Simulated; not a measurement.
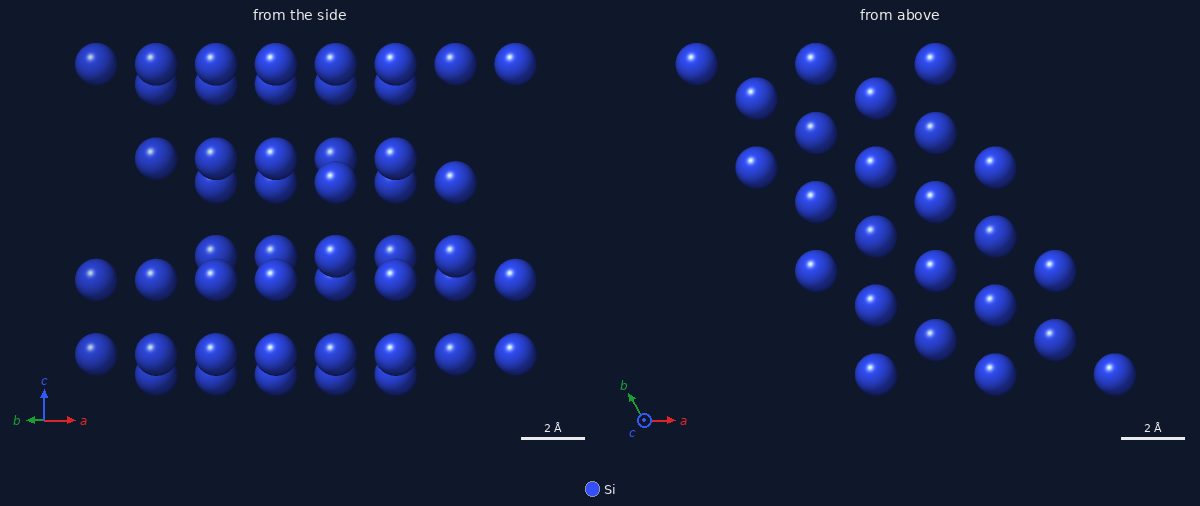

A spheres-only picture of a periodic slab, seen from the side and from above. The surface normal points up in side views; the vacuum is left out. 2×3 cells are drawn in the plane, with atoms at the edges repeated.

The cell holds 8 Si. The slab was cut from bulk Si (Fd-3m).

**Estimate the thickness.**

About 10 Å from the lowest to the highest atom.

**Count the planes and say what each contains, starting at the top.**

Eight planes: Si / Si / Si / Si / Si / Si / Si / Si.

**Give the Miller indices of the face.**

(1 1 1).

Computational set-up: DFT LDA, scalar-relativistic, plane waves, PAW, a 420 eV plane-wave basis, a 9×9×1 grid in reciprocal space, Gaussian smearing of 0.05 eV, no spin polarisation.

**State the work functions.**

4.86 eV on both faces.

Provenance: a structure based on an entry of the Materials Project, from which, or from its relaxed cell, a slab was cut. The atoms were relaxed in a fixed cell with DFT LDA, scalar-relativistic, plane waves, PAW.

Run time: the LDA relaxation behind this (8 atoms in its input) took 13 s (wall time) on 4 threads of AMD EPYC 7R43 (Zen 3), with a peak memory of 0.61 GiB. The host was shared with other jobs. The program was a development build.
